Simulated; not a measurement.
# LiH: electron bands

LiH (space group Fm3̄m, No. 225), with a = 4.007 Å. The plot shows bands calculated with the PBE functional (a plane-wave cutoff of 420 eV and 10 × 10 × 10 k-points). Dots are the computed points. Zero is the top of the valence band.

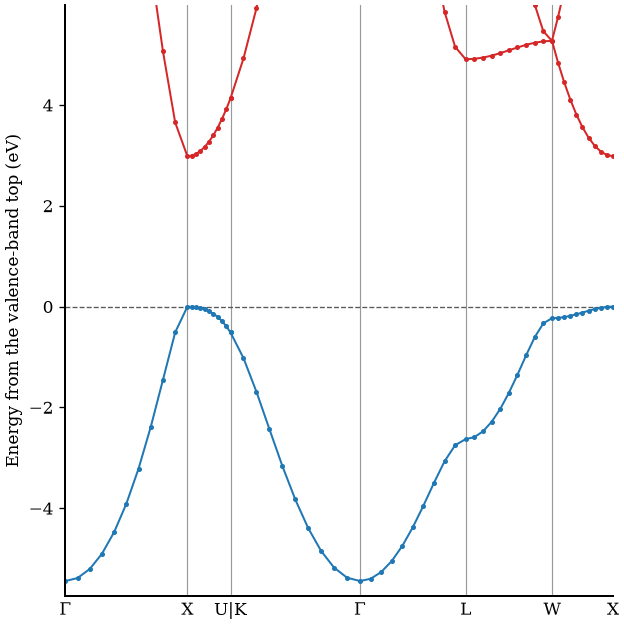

Both band edges lie at X on this path. The smallest gap on the path, 2.98 eV, is a vertical one to within 0.01 eV. The uppermost valence band stands alone and spans 5.4 eV. PBE as a rule gives too small a gap, so the measured one is probably larger.

| point | highest filled (eV) | lowest empty (eV) | difference (eV) |
| --- | --- | --- | --- |
| Γ | −5.45 | 16.10 | 21.55 |
| X | 0.00 | 2.98 | 2.98 |
| U | −0.51 | 4.13 | 4.65 |
| K | −0.51 | 4.13 | 4.65 |
| L | −2.63 | 4.91 | 7.54 |
| W | −0.23 | 5.27 | 5.50 |

Some of these levels lie outside the frame of the plot.

The run (SCF and bands, PBE, LiH, 2 atoms, k-mesh 10×10×10, cutoff 420 eV) took 2.8 s on 1 × NVIDIA H100 80GB HBM3 (shared by up to 6 runs) with 3 threads of AMD EPYC 7R13 (Zen 3), shared host.
